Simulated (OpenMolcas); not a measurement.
# Multiconfigurational calculation, with input and output: Cr⁴⁺

System: Cr⁴⁺, among 3 point charges of −1 e at 1.97 Å, trigonal planar (D3h), whose field is part of the energies.
Method: state-averaged CASSCF, active space 2 electrons in the shell 3d, basis ANO-RCC-VDZP, DKH2 scalar Hamiltonian, spin-orbit coupling by RASSI with atomic mean-field integrals (OpenMolcas).

**Input file**
```
&GATEWAY
Coord
1

Cr 0.0 0.0 0.0
Basis=ANO-RCC-VDZP
Group=NoSym
NoMove
AngMom=0.0 0.0 0.0
AMFI
XField
3 Angstrom 0
1.970000 0.000000 0.000000 -1.000000
-0.985000 1.706070 0.000000 -1.000000
-0.985000 -1.706070 0.000000 -1.000000
&SEWARD
&RASSCF
FileOrb=start.orb
Symmetry=1
Spin=3
nActEl=2 0 0
Inactive=9
Ras2=5
CIRoot=10 10 1
SDav=10
CIMx=300
Iter=120 100
PrWF=0.3
OrbListing=Nothing
MaxOrb=0
>>> COPY $Project.JobIph JOB001
&RASSCF
FileOrb=start.orb
Symmetry=1
Spin=1
nActEl=2 0 0
Inactive=9
Ras2=5
CIRoot=15 15 1
SDav=15
CIMx=300
Iter=120 100
PrWF=0.3
OrbListing=Nothing
MaxOrb=0
>>> COPY $Project.JobIph JOB002
&RASSI
NrOfJobIphs=2 10 15
1 2 3 4 5 6 7 8 9 10
1 2 3 4 5 6 7 8 9 10 11 12 13 14 15
IphNames
JOB001
JOB002
EJob
SpinOrbit
DIPRint=1.0
SOCoupling=1000.0
Subsets=2
Property=9
'ANGMOM' 1 'ANGMOM' 2 'ANGMOM' 3 'MLTPL  1' 1 'MLTPL  1' 2 'MLTPL  1' 3
'AMFI' 1 'AMFI' 2 'AMFI' 3
SOProperty=3
'ANGMOM' 1 'ANGMOM' 2 'ANGMOM' 3
```

The file start.orb holds starting orbitals from an earlier step. A driver script formed the levels outside the program, from RASSI's spin-orbit matrix and the active-space energies, averaged over the components of each term or state.

Command:
```bash
OMP_NUM_THREADS=1 MOLCAS_MEM=1689 MOLCAS_PROJECT=a pymolcas a.inp > a.log  # once for each step of the input, in one work folder
```

**The program's output (extracts)**
```
--- SEWARD ---
Basis set label: CR.ANO-RCC...5S4P2D1F.

      Electronic valence basis set:
      ------------------
      Associated Effective Charge  24.000000 au
      Associated Actual Charge     24.000000 au
      Nuclear Model: Point charge

      Shell  nPrim  nBasis  Cartesian Spherical Contaminant
         s      21       5        X
         p      15       4        X
         d      10       2                 X
         f       6       1                 X
                  Relativistic Douglas-Kroll-Hess integrals:
                    - DKH order of Hamiltonian: 2
                    - DKH order of Properties : 0
                  Atomic mean-field integrals
--- RASSCF ---
Wave function specifications:
      -----------------------------

      Number of closed shell electrons          18
      Number of electrons in active shells       2
      Max number of holes in RAS1 space          0
      Max nr of electrons in RAS3 space          0
      Number of inactive orbitals                9
      Number of active orbitals                  5
      Number of secondary orbitals              20
      Spin quantum number                      1.0
      State symmetry                             1
Orbital specifications:
      -----------------------

      Symmetry species                           1
                                                 a
      Frozen orbitals                            0
      Inactive orbitals                          9
      Active orbitals                            5
      RAS1 orbitals                              0
      RAS2 orbitals                              5
      RAS3 orbitals                              0
      Secondary orbitals                        20
      Deleted orbitals                           0
      Number of basis functions                 34
      Number of CSFs                            10
      Number of root(s) required                10
      Iter CI   SX   CI       RASSCF       Energy    max ROT     max BLB   max BLB  Level Ln srch  Step   QN
          iter iter root      energy       change     param      element    value   shift minimum  type update
 Nr of preliminary CI iterations:   1
      Total energies have been shifted. Add                -1000.00 au
        1   1    8    0   -48.74384230    0.00E+00  -2.91E-01*   8  21 1 -6.00E-01*  0.00   0.00    SX    NO
        2   1    7    0   -49.18428561   -4.40E-01* -3.35E-02    9  22 1  1.80E-01*  0.00   0.00    SX    NO
        3   1    7    0   -49.19538974   -1.11E-02* -2.55E-02    8  21 1 -3.05E-02*  0.00   0.00    SX    NO
        4   1    7    0   -49.19650925   -1.12E-03* -1.07E-02    9  22 1  1.53E-02*  0.00   0.00    SX    NO
        5   1    6    0   -49.19670690   -1.98E-04*  5.13E-03    8  21 1 -6.40E-03*  0.00   0.68    QN   YES
        6   1    5    0   -49.19676273   -5.58E-05*  1.05E-03    8  21 1 -2.64E-04*  0.00   1.01    QN   YES
        7   1    5    0   -49.19676291   -1.77E-07* -4.29E-04   12  15 1  1.76E-04*  0.00   0.63    QN   YES
        8   1    4    0   -49.19676301   -9.74E-08* -1.11E-05    8  10 1 -9.20E-06   0.00   1.00    QN   YES
        9   1    3    0   -49.19676301   -1.04E-10   3.58E-06    8  10 1 -2.88E-06   0.00   0.81    QN   YES
      Convergence after  9 iterations
       10   1    3    0   -49.19676301   -2.27E-11   3.58E-06    8  10 1 -6.79E-07   0.00   0.81    QN   YES
      Natural orbitals and occupation numbers for root  1
      sym 1:   0.116567   0.883433   0.000000   0.883433   0.116567
      Natural orbitals and occupation numbers for root  2
      sym 1:  -0.000000   0.752106   0.752106   0.247894   0.247894
      Natural orbitals and occupation numbers for root  3
      sym 1:   0.000000   0.247894   0.752106   0.752106   0.247894
::    RASSCF root number  1 Total energy:  -1049.22938730
::    RASSCF root number  2 Total energy:  -1049.22687446
::    RASSCF root number  3 Total energy:  -1049.22687446
::    RASSCF root number  4 Total energy:  -1049.22138824
::    RASSCF root number  5 Total energy:  -1049.22138824
::    RASSCF root number  6 Total energy:  -1049.21880773
::    RASSCF root number  7 Total energy:  -1049.21880325
::    RASSCF root number  8 Total energy:  -1049.14170081
::    RASSCF root number  9 Total energy:  -1049.14170081
::    RASSCF root number 10 Total energy:  -1049.12070478
--- RASSCF ---
Wave function specifications:
      -----------------------------

      Number of closed shell electrons          18
      Number of electrons in active shells       2
      Max number of holes in RAS1 space          0
      Max nr of electrons in RAS3 space          0
      Number of inactive orbitals                9
      Number of active orbitals                  5
      Number of secondary orbitals              20
      Spin quantum number                      0.0
      State symmetry                             1
Orbital specifications:
      -----------------------

      Symmetry species                           1
                                                 a
      Frozen orbitals                            0
      Inactive orbitals                          9
      Active orbitals                            5
      RAS1 orbitals                              0
      RAS2 orbitals                              5
      RAS3 orbitals                              0
      Secondary orbitals                        20
      Deleted orbitals                           0
      Number of basis functions                 34
      Number of CSFs                            15
      Number of root(s) required                15
      Iter CI   SX   CI       RASSCF       Energy    max ROT     max BLB   max BLB  Level Ln srch  Step   QN
          iter iter root      energy       change     param      element    value   shift minimum  type update
 Nr of preliminary CI iterations:   1
      Total energies have been shifted. Add                -1000.00 au
        1   1    7    0   -49.11175717    0.00E+00  -1.58E-02   11  24 1 -7.86E-03*  0.00   0.00    SX    NO
        2   1    6    0   -49.11229267   -5.36E-04* -4.64E-03    9  21 1 -8.55E-03*  0.00   0.00    SX    NO
        3   1    6    0   -49.11234731   -5.46E-05* -2.13E-03    9  21 1  3.28E-03*  0.00   0.00    SX    NO
        4   1    6    0   -49.11235714   -9.82E-06* -1.20E-03    9  21 1 -1.41E-03*  0.00   0.00    SX    NO
        5   1    6    0   -49.11235903   -1.89E-06* -4.91E-04    9  21 1  6.07E-04*  0.00   0.69    QN   YES
        6   1    4    0   -49.11235952   -4.87E-07* -5.97E-05   12  15 1  1.55E-05   0.00   1.00    QN   YES
        7   1    4    0   -49.11235952   -7.02E-10  -1.93E-05   12  15 1 -7.44E-06   0.00   0.67    QN   YES
      Convergence after  7 iterations
        8   1    4    0   -49.11235952   -2.34E-10  -1.93E-05    8  14 1 -1.63E-07   0.00   0.67    QN   YES
      Natural orbitals and occupation numbers for root  1
      sym 1:   0.607423   0.000000   0.392512   0.607423   0.392642
      Natural orbitals and occupation numbers for root  2
      sym 1:   0.607423   0.000000   0.392577   0.392577   0.607423
      Natural orbitals and occupation numbers for root  3
      sym 1:  -0.000000   0.328111   0.671889   0.328111   0.671889
::    RASSCF root number  1 Total energy:  -1049.15437631
::    RASSCF root number  2 Total energy:  -1049.15437631
::    RASSCF root number  3 Total energy:  -1049.15079670
::    RASSCF root number  4 Total energy:  -1049.15079670
::    RASSCF root number  5 Total energy:  -1049.14935393
::    RASSCF root number  6 Total energy:  -1049.12186446
::    RASSCF root number  7 Total energy:  -1049.11996712
::    RASSCF root number  8 Total energy:  -1049.11996712
::    RASSCF root number  9 Total energy:  -1049.11474290
::    RASSCF root number 10 Total energy:  -1049.11474290
::    RASSCF root number 11 Total energy:  -1049.10578699
::    RASSCF root number 12 Total energy:  -1049.10577804
::    RASSCF root number 13 Total energy:  -1049.08979443
::    RASSCF root number 14 Total energy:  -1049.08979443
::    RASSCF root number 15 Total energy:  -1048.94325441
--- RASSI ---
SPIN-FREE ENERGIES:
  (Shifted by EMIN (a.u.) =      -1049.2293873002)

 SF State       Relative EMIN(au)   Rel lowest level(eV)    D:o, cm**(-1)      L_eff

     1             0.0000000000        0.0000000000              0.0000         3.0
     2             0.0025128391        0.0683778353            551.5044         3.0
     3             0.0025128391        0.0683778353            551.5044         3.0
     4             0.0079990578        0.2176654501           1755.5903         3.0
     5             0.0079990578        0.2176654501           1755.5903         3.0
     6             0.0105795735        0.2878848605           2321.9480         3.0
     7             0.0105840515        0.2880067129           2322.9308         3.0
    11             0.0750109874        2.0411529499          16463.0088         2.1
    12             0.0750109874        2.0411529499          16463.0088         2.1
    13             0.0785906034        2.1385592636          17248.6437         2.2
    14             0.0785906034        2.1385592636          17248.6437         2.2
    15             0.0800333695        2.1778189293          17565.2943         2.2
     8             0.0876864899        2.3860709444          19244.9600         1.0
     9             0.0876864899        2.3860709444          19244.9600         1.0
    16             0.1075228411        2.9258455583          23598.5359         3.9
    10             0.1086825219        2.9574020810          23853.0564         1.0
    17             0.1094201820        2.9774748351          24014.9541         3.9
    18             0.1094201820        2.9774748351          24014.9541         3.9
    19             0.1146444022        3.1196331094          25161.5379         3.9
    20             0.1146444022        3.1196331094          25161.5379         3.9
    21             0.1236003093        3.3633357574          27127.1323         4.0
    22             0.1236092613        3.3635793537          27129.0971         4.0
    23             0.1395928657        3.7985153856          30637.0927         4.0
    24             0.1395928657        3.7985153856          30637.0927         4.0
    25             0.2861328898        7.7860725826          62798.9105         0.0
     Dipole printing threshold changed to   1.00000000E+00

++ Dipole transition strengths (spin-free states):
   -----------------------------------------------
     for osc. strength at least  1.00000000E+00

  ( Max oscillator strength is only    3.5659362900475662E-008 )
--
Eigenvalues of complex Hamiltonian:
   -----------------------------------
  (Shifted by EMIN (a.u.) =      -1049.2293873002)

 SO State       Relative EMIN(au)   Rel lowest level(eV)    D:o, cm**(-1)     J-value

     1            -0.0019873390        0.0000000000              0.0000         2.1
     2            -0.0011358347        0.0231706121            186.8836         2.4
     3            -0.0011358347        0.0231706118            186.8836         2.4
     4             0.0017323916        0.1012190254            816.3865         3.0
     5             0.0026738914        0.1268385393           1023.0218         2.5
     6             0.0026738913        0.1268385384           1023.0218         2.5
     7             0.0028723401        0.1322386056           1066.5763         3.2
     8             0.0028723401        0.1322386051           1066.5763         3.2
     9             0.0036280864        0.1528035098           1232.4434         3.9
    10             0.0070910302        0.2470350091           1992.4717         1.8
    11             0.0070910302        0.2470350115           1992.4717         1.8
    12             0.0071196199        0.2478129759           1998.7464         3.2
    13             0.0071196199        0.2478129756           1998.7464         3.2
    14             0.0086403595        0.2891944078           2332.5102         1.7
    15             0.0086417853        0.2892332073           2332.8231         1.7
    16             0.0096707319        0.3172322697           2558.6508         3.0
    17             0.0096707319        0.3172322682           2558.6508         3.0
    18             0.0114784127        0.3664217704           2955.3909         2.6
    19             0.0114814663        0.3665048624           2956.0611         2.6
    20             0.0128934860        0.4049278750           3265.9636         1.6
    21             0.0128934860        0.4049278750           3265.9636         1.6
    22             0.0747770278        2.0888648346          16847.8311         1.1
    23             0.0747770278        2.0888648347          16847.8311         1.1
    24             0.0783237587        2.1853762993          17626.2486         1.9
    25             0.0783237587        2.1853762993          17626.2486         1.9
    26             0.0797975188        2.2254793535          17949.7015         2.1
    27             0.0869058549        2.4189070319          19509.8009         1.0
    28             0.0869867178        2.4211074258          19527.5483         1.0
    29             0.0879141112        2.4463430839          19731.0876         1.3
    30             0.0879141112        2.4463430839          19731.0876         1.3
    31             0.0887773163        2.4698320927          19920.5393         1.0
    32             0.0887773163        2.4698320927          19920.5393         1.0
    33             0.1073305906        2.9746924047          23992.5123         3.7
    34             0.1085375924        3.0075365982          24257.4186         2.1
    35             0.1085375924        3.0075365982          24257.4186         2.1
    36             0.1090477192        3.0214178555          24369.3785         2.1
    37             0.1096990238        3.0391407552          24512.3233         3.4
    38             0.1096990238        3.0391407552          24512.3233         3.4
    39             0.1146763555        3.1745808526          25604.7213         3.5
    40             0.1146763555        3.1745808526          25604.7213         3.5
    41             0.1236212509        3.4179838549          27567.8990         2.9
Weights of the five most important spin-orbit-free states for each spin-orbit state.

 SO State  Total energy (au)           Spin-free states, spin, and weights
 -------------------------------------------------------------------------------------------------------
    1        -0.001987       1 1.0  0.6515    2 1.0  0.1739    3 1.0  0.1739   15 0.0  0.0006   16 0.0  0.0001
    2        -0.001136       1 1.0  0.7323    3 1.0  0.2531    5 1.0  0.0071    4 1.0  0.0071   13 0.0  0.0005
    3        -0.001136       1 1.0  0.7323    2 1.0  0.2531    4 1.0  0.0071    5 1.0  0.0071   14 0.0  0.0005
    4         0.001732       2 1.0  0.5000    3 1.0  0.5000    8 1.0  0.0000    9 1.0  0.0000    6 1.0  0.0000
    5         0.002674       3 1.0  0.4428    2 1.0  0.4428    5 1.0  0.1069    6 1.0  0.0036    7 1.0  0.0036
    6         0.002674       3 1.0  0.4428    2 1.0  0.4428    4 1.0  0.1069    6 1.0  0.0036    7 1.0  0.0036
    7         0.002872       2 1.0  0.5995    1 1.0  0.2580    4 1.0  0.0711    5 1.0  0.0711   17 0.0  0.0002
    8         0.002872       3 1.0  0.5995    1 1.0  0.2580    4 1.0  0.0711    5 1.0  0.0711   18 0.0  0.0002
    9         0.003628       1 1.0  0.3482    2 1.0  0.3257    3 1.0  0.3257   15 0.0  0.0002   16 0.0  0.0001
   10         0.007091       5 1.0  0.3682    6 1.0  0.2769    7 1.0  0.2765    3 1.0  0.0387    2 1.0  0.0387
   11         0.007091       4 1.0  0.3682    6 1.0  0.2769    7 1.0  0.2765    2 1.0  0.0387    3 1.0  0.0387
   12         0.007120       5 1.0  0.4215    4 1.0  0.4215    3 1.0  0.1471    1 1.0  0.0095   13 0.0  0.0003
```

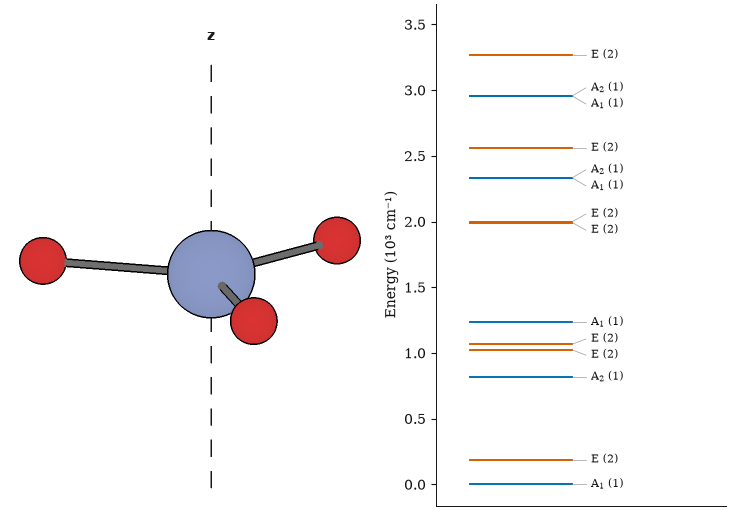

Cr⁴⁺ (3d²) among 3 point charges of −1 e at 1.97 Å, arranged as: trigonal planar (D3h), with its levels. Labels give the representation in O, Td, D4 or D3 as the site allows (double group for half-integer spin) where it could be assigned and, in brackets, the degeneracy; spin-free states, where drawn, share the zero of the spin-orbit levels. The ground level is A₁, non-degenerate, 100 % from states of spin multiplicity 3. The next level lies at 187 cm⁻¹ (E).

**Results in brief**

- outcome: converged
- energy of the lowest spin-free term: −1049.22939 hartree
- energy of the lowest spin-orbit level: −1049.23137 hartree
- largest spread among components of a term: 0.0 cm⁻¹
- hardware: 1 thread of Arm Neoverse V1, 24 GiB of memory available, shared host
- wall time: 5.3 s
- peak memory: 0.35 GiB

**Remarks**

Without dynamic correlation the splittings between terms come out too large, often by 20 to 50 %. To bear in mind: point charges lack covalency, field too small at true ligand charges.
